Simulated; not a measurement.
**SiH2 (triplet): correlated methods under varied settings at distance H1–H2 along a hydrogen transfer = 0.837 Å**

Aim: run SiH2 (triplet) at one geometry under a spread of methods and options, and see what each costs and gives.

Program: an electronic-structure code, Gaussian basis. Level of theory: the settings change from run to run. These are calculated values, not measurements.

8 further runs of the same task are left out: 7 that didn't finish, 1 set aside as unsound or not needed.

## 1. What is computed

The geometry derives from fragments relaxed apart (PBE0/def2-TZVP) and kept rigid, so it is no stationary point. A hydrogen atom is moved between rigid fragments.

3 atoms, charge 0, spin multiplicity 3.

Atoms are counted from 1 here; the program's logs count them from 0.

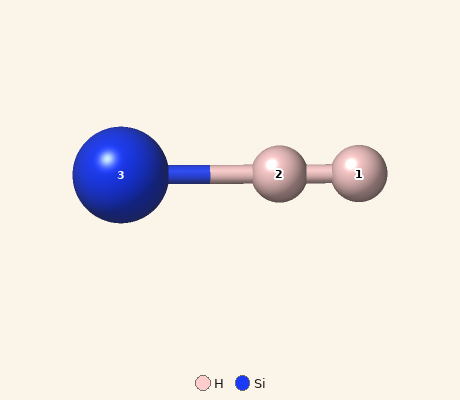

The geometry (hydrogen pink, silicon blue); atoms are numbered from 1 in the order of the file.

## 2. HF/aug-cc-pVDZ

in.yaml reads:

```yaml
crystal:
  periodic: [false, false, false]
  atoms:
    - {symbol: H, position_ang: [0.000000, 0.000000, -1.114667]}
    - {symbol: H, position_ang: [0.000000, 0.000000, -0.277667]}
    - {symbol: Si, position_ang: [0.000000, 0.000000, 1.392333]}
basis:
  gaussian: {orbitals: aug-cc-pVDZ}
magnetization: {spin_polarized: true, initial_magnetization: 2}
hamiltonian: {xc: hf}
scf: {lower_state_search: off}
output: {orbitals: {seedname: orbitals}}
```

Run with:

```
$ dft run in.yaml --threads 1 --pin off --events-out ev --progress --plain --max-ram 2393MiB
```

The program printed:

```text
Functional definition: HF
  name "HF"
  cite "Fock, Z. Phys. 61, 126 (1930) doi:10.1007/BF01340294"
  parent pbe
  exchange = exact_x
  correlation = 0
these checks for a lower state are left out or cut short: stability, starts, cluster_reference, orbital_swaps, neighbouring_geometries, increment
448 factors; integrals over basis functions are off by at most 7.1e-4 eV
mean field evaluation 1: about -7889.3522 eV, gradient 6.0e0 eV
mean field evaluation 2: about -7889.3522 eV, gradient 6.0e0 eV
mean field evaluation 4: about -7889.9099 eV, gradient 4.7e-1 eV
mean field evaluation 8: about -7889.9166 eV, gradient 7.7e-3 eV
mean field -7889.91659768 eV, -289.9490869870 hartree, gradient 3.7e-6 eV, S^2 2.024592; 0 other end points of the search recorded, 0 dependent functions left out
reference -7889.91659768 eV, -289.9490869870 hartree; 9, 7 occupied and 36, 38 virtual orbitals, 448 factors
Total energy: -7889.91659768 eV, -289.9490869870 hartree
Checks for a lower state left out: stability, starts, cluster_reference, orbital_swaps, neighbouring_geometries, increment
```

Wall time 0.18 s (1 thread of Arm Neoverse V2, shared host).

From the report: ⟨S²⟩ of the determinant 2.025 (pure triplet: 2.00).

## 3. CISD/6-31++G**

in.yaml reads:

```yaml
crystal:
  periodic: [false, false, false]
  atoms:
    - {symbol: H, position_ang: [0.000000, 0.000000, -1.114667]}
    - {symbol: H, position_ang: [0.000000, 0.000000, -0.277667]}
    - {symbol: Si, position_ang: [0.000000, 0.000000, 1.392333]}
basis:
  gaussian: {orbitals: "6-31++G**"}
magnetization: {spin_polarized: false, initial_magnetization: 2}
correlation: {active_space: {ras: {orbitals: [2, 2, 26], electrons: 6, max_holes: 2, max_particles: 2}, fixed_orbitals: true}}
```

The command is unchanged.

The program printed:

```text
Functional definition: HF
  name "HF"
  cite "Fock, Z. Phys. 61, 126 (1930) doi:10.1007/BF01340294"
  parent pbe
  exchange = exact_x
  correlation = 0
303 factors; integrals over basis functions are off by at most 1.3e-3 eV
mean field evaluation 1: about -7888.7439 eV, gradient 7.5e0 eV
mean field evaluation 2: about -7888.7445 eV, gradient 7.5e0 eV
mean field evaluation 4: about -7889.3123 eV, gradient 4.8e-1 eV
mean field evaluation 8: about -7889.3151 eV, gradient 9.0e-5 eV
mean field evaluation 16: about -7888.5730 eV, gradient 1.5e-4 eV
mean field evaluation 32: about -7889.3137 eV, gradient 2.1e-1 eV
mean field -7889.31509668 eV, -289.9269822332 hartree, gradient 8.6e-7 eV, S^2 2.000000; 7 other end points of the search recorded, 0 dependent functions left out
reference -7889.31509668 eV, -289.9269822332 hartree; 9, 7 occupied and 26, 28 virtual orbitals, 303 factors
state -7892.02627534 eV, -290.0266162111 hartree
Total energy: -7892.02627534 eV, -290.0266162111 hartree
```

It took 0.75 s on 1 thread of Arm Neoverse V2, shared host.

From the report: 7,370 determinants.

## 4. CASCI(2,7)/6-31G*

in.yaml reads:

```yaml
crystal:
  periodic: [false, false, false]
  atoms:
    - {symbol: H, position_ang: [0.000000, 0.000000, -1.114667]}
    - {symbol: H, position_ang: [0.000000, 0.000000, -0.277667]}
    - {symbol: Si, position_ang: [0.000000, 0.000000, 1.392333]}
basis:
  gaussian: {orbitals: "6-31G*"}
magnetization: {spin_polarized: false, initial_magnetization: 2}
correlation: {active_space: {window: {electrons: 2, orbitals: 7}, fixed_orbitals: true}}
```

The command is unchanged.

The program printed:

```text
Functional definition: HF
  name "HF"
  cite "Fock, Z. Phys. 61, 126 (1930) doi:10.1007/BF01340294"
  parent pbe
  exchange = exact_x
  correlation = 0
229 factors; integrals over basis functions are off by at most 7.8e-4 eV
mean field evaluation 1: about -7888.7263 eV, gradient 7.9e0 eV
mean field evaluation 2: about -7888.7260 eV, gradient 7.9e0 eV
mean field evaluation 4: about -7889.1876 eV, gradient 3.8e-1 eV
mean field evaluation 8: about -7889.1885 eV, gradient 1.2e-4 eV
mean field evaluation 16: about -7888.3781 eV, gradient 3.8e-5 eV
mean field evaluation 32: about -7888.3781 eV, gradient 1.3e-2 eV
mean field -7889.18846553 eV, -289.9223286241 hartree, gradient 4.6e-7 eV, S^2 2.000000; 7 other end points of the search recorded, 0 dependent functions left out
reference -7889.18846553 eV, -289.9223286241 hartree; 9, 7 occupied and 14, 16 virtual orbitals, 229 factors
state -7889.22438579 eV, -289.9236486695 hartree
Total energy: -7889.22438579 eV, -289.9236486695 hartree
```

Wall time 0.15 s (1 thread of Arm Neoverse V2, shared host).

From the report: 8 determinants; active occupations 1.00, 1.00, 0.00, 0.00, 0.00, 0.00, 0.00.

## 5. MP2 on ROHF/6-31G

in.yaml, as its differences from that of step 4:

```diff
@@ -7,4 +7,4 @@
 basis:
-  gaussian: {orbitals: "6-31G*"}
+  gaussian: {orbitals: 6-31G, point_charges: [{charge: 1.00, position_ang: [4.602, -0.962, 0.589]}]}
 magnetization: {spin_polarized: false, initial_magnetization: 2}
-correlation: {active_space: {window: {electrons: 2, orbitals: 7}, fixed_orbitals: true}}
+correlation: {method: mp2, electrons: all}
```

Launched as before.

The program printed:

```text
Functional definition: HF
  name "HF"
  cite "Fock, Z. Phys. 61, 126 (1930) doi:10.1007/BF01340294"
  parent pbe
  exchange = exact_x
  correlation = 0
204 factors; integrals over basis functions are off by at most 8.0e-4 eV
mean field evaluation 1: about -7888.7500 eV, gradient 8.0e0 eV
mean field evaluation 2: about -7888.7495 eV, gradient 8.0e0 eV
mean field evaluation 4: about -7889.2276 eV, gradient 3.5e-1 eV
mean field evaluation 8: about -7889.2296 eV, gradient 1.6e-4 eV
mean field evaluation 16: about -7889.1552 eV, gradient 8.3e-1 eV
mean field evaluation 32: about -7889.1414 eV, gradient 2.5e0 eV
mean field -7889.22960277 eV, -289.9238403899 hartree, gradient 1.5e-6 eV, S^2 2.000000; 9 other end points of the search recorded, 0 dependent functions left out
mean field evaluation 64: about -7888.6502 eV, gradient 2.4e0 eV
reference -7889.22960277 eV, -289.9238403899 hartree; 9, 7 occupied and 8, 10 virtual orbitals, 204 factors
second order -1.10034402 eV of doubles, -0.03422482 eV of singles
Total energy: -7890.36417161 eV, -289.9655350256 hartree
```

Wall time 0.18 s (1 thread of Arm Neoverse V2, shared host).

## 6. BCCD/STO-3G

in.yaml reads:

```yaml
crystal:
  periodic: [false, false, false]
  atoms:
    - {symbol: H, position_ang: [0.000000, 0.000000, -1.114667]}
    - {symbol: H, position_ang: [0.000000, 0.000000, -0.277667]}
    - {symbol: Si, position_ang: [0.000000, 0.000000, 1.392333]}
basis:
  gaussian: {orbitals: STO-3G}
magnetization: {spin_polarized: false, initial_magnetization: 2}
hamiltonian: {xc: {name: B3LYP}, pseudopotentials: {relativity: scalar}}
correlation: {method: bccd, electrons: outside_noble_gas}
```

The command is unchanged.

The program printed:

```text
Functional definition: B3LYP
  name "B3LYP"
  cite "Stephens, Devlin, Chabalowski & Frisch, J. Phys. Chem. 98, 11623 (1994) doi:10.1021/j100096a001"
  cite "Becke, Phys. Rev. A 38, 3098 (1988) doi:10.1103/PhysRevA.38.3098"
  cite "Lee, Yang & Parr, Phys. Rev. B 37, 785 (1988) doi:10.1103/PhysRevB.37.785"
  cite "Vosko, Wilk & Nusair, Can. J. Phys. 58, 1200 (1980) doi:10.1139/p80-159"
  parameter a0 = 0.2
  parameter ax = 0.72
  parameter ac = 0.81
  exchange = (1 - a0 - ax)*slater_x + ax*b88_x + a0*exact_x
  correlation = (1 - ac)*vwn_rpa_c + ac*lyp_c
115 factors; integrals over basis functions are off by at most 3.9e-5 eV
mean field evaluation 1: about -7824.4217 eV, gradient 4.5e0 eV
mean field evaluation 2: about -7824.4203 eV, gradient 4.5e0 eV
mean field evaluation 4: about -7824.5883 eV, gradient 1.1e0 eV
mean field evaluation 8: about -7824.6003 eV, gradient 4.8e-3 eV
mean field evaluation 16: about -7824.6221 eV, gradient 4.7e-1 eV
mean field evaluation 32: about -7824.6003 eV, gradient 3.9e-7 eV
mean field evaluation 64: about -7824.6413 eV, gradient 1.5e-1 eV
mean field -7824.68767260 eV, -287.5519682043 hartree, gradient 8.7e-7 eV, S^2 2.000000; 8 other end points of the search recorded, 0 dependent functions left out
mean field evaluation 96: about -7809.9404 eV, gradient 3.7e-1 eV
5 core orbitals not correlated: weight in the atoms' cores, before any rotation towards them, 1.000 or more for the frozen orbitals, at most 0.000 for the correlated occupied ones
reference -7809.65192318 eV, -286.9994146047 hartree; 4, 2 occupied and 2, 4 virtual orbitals, 115 factors
second order -0.68524130 eV of doubles, -0.07168024 eV of singles
cycle   1  -1.02233141 eV  change   -2.6e-1 eV  update   5.0e-2
cycle   2  -1.19100430 eV  change   -1.7e-1 eV  update   2.5e-2
cycle   3  -1.19721193 eV  change   -6.2e-3 eV  update   1.3e-2
cycle   4  -1.20745894 eV  change   -1.0e-2 eV  update   1.2e-2
cycle   5  -1.22437913 eV  change   -1.7e-2 eV  update   1.2e-2
cycle   6  -1.29088977 eV  change   -6.7e-2 eV  update   1.1e-2
cycle   7  -1.27690123 eV  change    1.4e-2 eV  update   9.9e-3
cycle   8  -1.45602298 eV  change   -1.8e-1 eV  update   8.1e-3
cycle   9  -1.44890404 eV  change    7.1e-3 eV  update   3.0e-2
cycle  10  -1.37008002 eV  change    7.9e-2 eV  update   3.0e-2
cycle  11  -1.34558493 eV  change    2.4e-2 eV  update   1.4e-2
cycle  12  -1.33723710 eV  change    8.3e-3 eV  update   1.0e-2
cycle  13  -1.30886616 eV  change    2.8e-2 eV  update   7.6e-3
cycle  14  -1.30361143 eV  change    5.3e-3 eV  update   1.2e-3
cycle  15  -1.30384507 eV  change   -2.3e-4 eV  update   3.8e-4
cycle  16  -1.30392558 eV  change   -8.1e-5 eV  update   1.7e-4
cycle  17  -1.30366025 eV  change    2.7e-4 eV  update   1.1e-4
cycle  18  -1.30370381 eV  change   -4.4e-5 eV  update   4.5e-5
cycle  19  -1.30371801 eV  change   -1.4e-5 eV  update   2.5e-5
cycle  20  -1.30370967 eV  change    8.3e-6 eV  update   9.3e-6
cycle  21  -1.30370702 eV  change    2.7e-6 eV  update   4.0e-6
cycle  22  -1.30370742 eV  change   -4.0e-7 eV  update   1.5e-6
Total energy: -7810.95563060 eV, -287.0473249685 hartree
Relativity: scalar
```

It took 1.2 s on 1 thread of Arm Neoverse V2, shared host.

From the report: correlation -1.3037 eV; largest double amplitude 0.13.

## 7. NEVPT2(2,10)/cc-pVDZ

in.yaml reads:

```yaml
crystal:
  periodic: [false, false, false]
  atoms:
    - {symbol: H, position_ang: [0.000000, 0.000000, -1.114667]}
    - {symbol: H, position_ang: [0.000000, 0.000000, -0.277667]}
    - {symbol: Si, position_ang: [0.000000, 0.000000, 1.392333]}
basis:
  gaussian: {orbitals: cc-pVDZ}
magnetization: {spin_polarized: false, initial_magnetization: 2}
correlation: {method: sc_nevpt2, electrons: valence, active_space: {window: {electrons: 2, orbitals: 10}}}
scf: {lower_state_search: light}
```

Same command.

The program printed:

```text
Functional definition: HF
  name "HF"
  cite "Fock, Z. Phys. 61, 126 (1930) doi:10.1007/BF01340294"
  parent pbe
  exchange = exact_x
  correlation = 0
271 factors; integrals over basis functions are off by at most 1.1e-3 eV
mean field evaluation 1: about -7889.3089 eV, gradient 7.6e0 eV
mean field evaluation 2: about -7889.3093 eV, gradient 7.6e0 eV
mean field evaluation 4: about -7889.7500 eV, gradient 3.7e-1 eV
mean field evaluation 8: about -7889.7509 eV, gradient 5.2e-5 eV
mean field evaluation 16: about -7888.9672 eV, gradient 1.4e-5 eV
mean field evaluation 32: about -7888.9675 eV, gradient 3.0e-3 eV
mean field -7889.75088403 eV, -289.9429971229 hartree, gradient 2.8e-6 eV, S^2 2.000000; 7 other end points of the search recorded, 0 dependent functions left out
reference -7889.75088403 eV, -289.9429971229 hartree; 9, 7 occupied and 19, 21 virtual orbitals, 271 factors
state -7889.93182883 eV, -289.9496467215 hartree
state -7889.93182883 eV, -289.9496467215 hartree; corrected -7892.02401759 eV, -290.0265332405 hartree
WARN: 2 active orbitals are nearly empty or full. The corrections depend on them more than the energy does, and are more stable in an active space without them
Total energy: -7892.02401759 eV, -290.0265332405 hartree
```

Run time: 0.87 s. Hardware: 1 thread of Arm Neoverse V2, shared host.

From the report: 24 determinants; active occupations 0.99, 0.99, 0.00, 0.00, 0.00, 0.00, 0.00, 0.00, 0.00, 0.00. The report marks this result as in doubt.

## 8. NEVPT4(SD)(2,8)/6-31G

in.yaml reads:

```yaml
crystal:
  periodic: [false, false, false]
  atoms:
    - {symbol: H, position_ang: [0.000000, 0.000000, -1.114667]}
    - {symbol: H, position_ang: [0.000000, 0.000000, -0.277667]}
    - {symbol: Si, position_ang: [0.000000, 0.000000, 1.392333]}
basis:
  gaussian: {orbitals: 6-31G}
magnetization: {spin_polarized: false, initial_magnetization: 2}
correlation: {method: fic_nevpt4_sd, electrons: outside_noble_gas, active_space: {window: {electrons: 2, orbitals: 8}, states: [{multiplicity: 3, weights: [1, 0.5, 1, 0.5]}]}}
```

The command is unchanged.

The program printed:

```text
Functional definition: HF
  name "HF"
  cite "Fock, Z. Phys. 61, 126 (1930) doi:10.1007/BF01340294"
  parent pbe
  exchange = exact_x
  correlation = 0
330 factors; integrals over basis functions are off by at most 7.5e-8 eV
mean field evaluation 1: about -7888.6317 eV, gradient 8.0e0 eV
mean field evaluation 2: about -7888.6313 eV, gradient 8.0e0 eV
mean field evaluation 4: about -7889.1067 eV, gradient 3.2e-1 eV
mean field evaluation 8: about -7889.1077 eV, gradient 4.6e-5 eV
mean field evaluation 16: about -7888.2705 eV, gradient 6.5e-5 eV
mean field evaluation 32: about -7888.2705 eV, gradient 1.5e-2 eV
mean field -7889.10771889 eV, -289.9193612399 hartree, gradient 9.3e-7 eV, S^2 2.000000; 7 other end points of the search recorded, 0 dependent functions left out
reference -7889.10771889 eV, -289.9193612399 hartree; 9, 7 occupied and 8, 10 virtual orbitals, 330 factors
state -7889.08689817 eV, -289.9185960927 hartree
state -7888.29375408 eV, -289.8894485848 hartree
state -7888.29354097 eV, -289.8894407531 hartree
state -7882.00661135 eV, -289.6584003512 hartree
state -7889.08689817 eV, -289.9185960927 hartree; corrected -7890.52203151 eV, -289.9713362699 hartree
state -7888.29375408 eV, -289.8894485848 hartree; corrected -7889.72285299 eV, -289.9419670012 hartree
state -7888.29354097 eV, -289.8894407531 hartree; corrected -7889.72266319 eV, -289.9419600260 hartree
state -7882.00661135 eV, -289.6584003512 hartree; corrected -7884.11567955 eV, -289.7359071779 hartree
an earlier search ended where averaged states of different weights were degenerate, so these states were given the mean of their weights and the orbitals were optimised with it; in the result, neighbours among these states lie up to 2.1e-4 eV apart
WARN: 1 active orbitals are nearly empty or full. The corrections depend on them more than the energy does, and are more stable in an active space without them
Total energy: -7889.05466947 eV, -289.9174117097 hartree
```

It took 2.7 s on 1 thread of Arm Neoverse V2, shared host.

From the report: 8 determinants; active occupations (of the averaged states) 0.75, 0.58, 0.50, 0.17, 0.00, 0.00, 0.00, 0.00. The report marks this result as in doubt.

## 9. BCCD(T)/pcseg-2

in.yaml reads:

```yaml
crystal:
  periodic: [false, false, false]
  atoms:
    - {symbol: H, position_ang: [0.000000, 0.000000, -1.114667]}
    - {symbol: H, position_ang: [0.000000, 0.000000, -0.277667]}
    - {symbol: Si, position_ang: [0.000000, 0.000000, 1.392333]}
basis:
  gaussian: {orbitals: pcseg-2}
magnetization: {spin_polarized: true, initial_magnetization: 2}
hamiltonian: {xc: {name: PBE}}
correlation: {method: bccd_t, electrons: outside_noble_gas}
accuracy: high
scf: {lower_state_search: off}
```

Same command.

The program printed:

```text
Functional definition: PBE
  name "PBE"
  cite "Perdew, Burke & Ernzerhof, Phys. Rev. Lett. 77, 3865 (1996) doi:10.1103/PhysRevLett.77.3865"
  parent pbe
  parameter kappa = 0.804
  parameter beta = 0.06672455060314922
  exchange = pbe_x(kappa = kappa, mu = beta*pi^2/3)
  correlation = pbe_c(beta = beta)
these checks for a lower state are left out or cut short: stability, starts, cluster_reference, orbital_swaps, neighbouring_geometries, increment
839 factors; integrals over basis functions are off by at most 3.8e-9 eV
mean field evaluation 1: about -7900.1740 eV, gradient 1.1e1 eV
mean field evaluation 2: about -7900.1682 eV, gradient 1.1e1 eV
mean field evaluation 4: about -7901.8054 eV, gradient 3.1e0 eV
mean field evaluation 8: about -7901.8898 eV, gradient 3.8e-1 eV
mean field evaluation 16: about -7901.8912 eV, gradient 8.4e-5 eV
mean field -7901.89124420 eV, -290.3891471301 hartree, gradient 8.0e-8 eV, S^2 2.005769; 0 other end points of the search recorded, 0 dependent functions left out
5 core orbitals not correlated: weight in the atoms' cores, before any rotation towards them, 1.000 or more for the frozen orbitals, at most 0.000 for the correlated occupied ones
reference -7889.63452571 eV, -289.9387210336 hartree; 4, 2 occupied and 53, 55 virtual orbitals, 839 factors
second order -2.63716678 eV of doubles, -0.14981712 eV of singles
cycle   1  -3.16745395 eV  change   -3.8e-1 eV  update   5.6e-2
cycle   2  -3.32750057 eV  change   -1.6e-1 eV  update   2.0e-2
cycle   3  -3.34490397 eV  change   -1.7e-2 eV  update   5.8e-3
cycle   4  -3.34702869 eV  change   -2.1e-3 eV  update   2.3e-3
cycle   5  -3.34668975 eV  change    3.4e-4 eV  update   8.8e-4
cycle   6  -3.34678532 eV  change   -9.6e-5 eV  update   4.3e-4
cycle   7  -3.34684519 eV  change   -6.0e-5 eV  update   2.2e-4
cycle   8  -3.34684201 eV  change    3.2e-6 eV  update   1.0e-4
cycle   9  -3.34681657 eV  change    2.5e-5 eV  update   4.1e-5
cycle  10  -3.34681732 eV  change   -7.4e-7 eV  update   1.8e-5
cycle  11  -3.34681990 eV  change   -2.6e-6 eV  update   7.7e-6
cycle  12  -3.34681879 eV  change    1.1e-6 eV  update   2.7e-6
cycle  13  -3.34681799 eV  change    8.1e-7 eV  update   1.0e-6
cycle  14  -3.34681789 eV  change    9.6e-8 eV  update   4.2e-7
cycle  15  -3.34681792 eV  change   -3.0e-8 eV  update   1.8e-7
cycle  16  -3.34681793 eV  change   -5.2e-9 eV  update   7.2e-8
cycle  17  -3.34681790 eV  change    2.4e-8 eV  update   3.3e-8
cycle  18  -3.34681788 eV  change    2.1e-8 eV  update   1.9e-8
cycle  19  -3.34681789 eV  change   -8.7e-9 eV  update   5.8e-8
cycle  20  -3.34681789 eV  change    3.9e-9 eV  update   2.1e-8
cycle  21  -3.34681789 eV  change    1.7e-9 eV  update   6.6e-9
cycle  22  -3.34681788 eV  change    1.5e-9 eV  update   2.5e-9
cycle  23  -3.34681788 eV  change   9.9e-10 eV  update  9.9e-10
cycle  24  -3.34681788 eV  change   2.2e-10 eV  update  3.3e-10
perturbative correction -0.08863242 eV, -0.0032571812 hartree
Total energy: -7893.06997601 eV, -290.0649715034 hartree
Checks for a lower state left out: stability, starts, cluster_reference, orbital_swaps, neighbouring_geometries, increment
```

Run time: 3.9 s. Hardware: 1 thread of Arm Neoverse V2, shared host; peak memory 0.32 GiB.

From the report: ⟨S²⟩ of the determinant 2.006 (pure triplet: 2.00); correlation -3.4355 eV; largest double amplitude 0.09.

## 10. All runs side by side

 † marks a result that the program doubts.

| level | correlated | functions | energy (eV) | time |
| --- | --- | --- | --- | --- |
| HF/aug-cc-pVDZ |  | 45 | -7889.9166 | 0.18 s |
| CISD/6-31++G** | valence | 35 | -7892.0263 | 0.75 s |
| CASCI(2,7)/6-31G* |  | 23 | -7889.2244 | 0.15 s |
| MP2 on ROHF/6-31G (beside a point charge) | all | 17 | -7890.3642 | 0.18 s |
| BCCD/STO-3G (on B3LYP orbitals, relativity set) | outside noble gas | 11 | -7810.9556 | 1.2 s |
| NEVPT2(2,10)/cc-pVDZ † | valence | 28 | -7892.0240 | 0.87 s |
| NEVPT4(SD)(2,8)/6-31G (mean of several states) † | outside noble gas | 17 | -7889.0547 | 2.7 s |
| BCCD(T)/pcseg-2 (on PBE orbitals) | outside noble gas | 62 | -7893.0700 | 3.9 s |

## 11. Results

| quantity | value |
| --- | --- |
| runs | 8 |
| quickest | CASCI(2,7)/6-31G*, 0.15 s |
| slowest | BCCD(T)/pcseg-2 (on PBE orbitals), 3.9 s |

What this shows: Total energies in different bases, with other cores or another treatment of relativity can't be set against each other. BCCD(T)/pcseg-2 (on PBE orbitals) took 26 times as long as CASCI(2,7)/6-31G*; the jobs differ in more than the method.
